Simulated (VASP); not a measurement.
# Electronic density of states of InPd

InPd in the cubic space group Pm3̄m, a = 3.272 Å. Calculated in VASP with the LDA functional and spin–orbit coupling (10 × 10 × 10 k-points). The curves are smoothed (Gaussian, σ = 0.1 eV). Projections count the spheres around the atoms, so they don't add up to the total; percentages are shares of the projected part. Zero is the Fermi level.

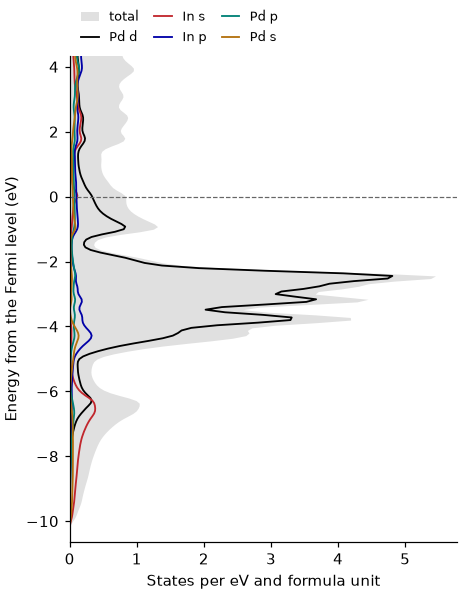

At the Fermi level the density of states is 0.85 states per eV and formula unit, a mix of Pd d (51 %), In p (16 %) and In s (15 %). From the Fermi level filled states run without a break down to −10.0 eV; the lowest 1 eV of this range is mainly In s (61 %) with Pd s (32 %). The tallest filled peak in the plot stands near −2.4 eV and is almost purely Pd d (95 %).

Cost of the run (VASP, SCF and DOS, LDA, spin-orbit, InPd, 2 atoms, k-mesh 10×10×10, cutoff 400 eV): 25 s of wall time on 2 MPI ranks of Intel Xeon 6975P-C (Granite Rapids), shared host.
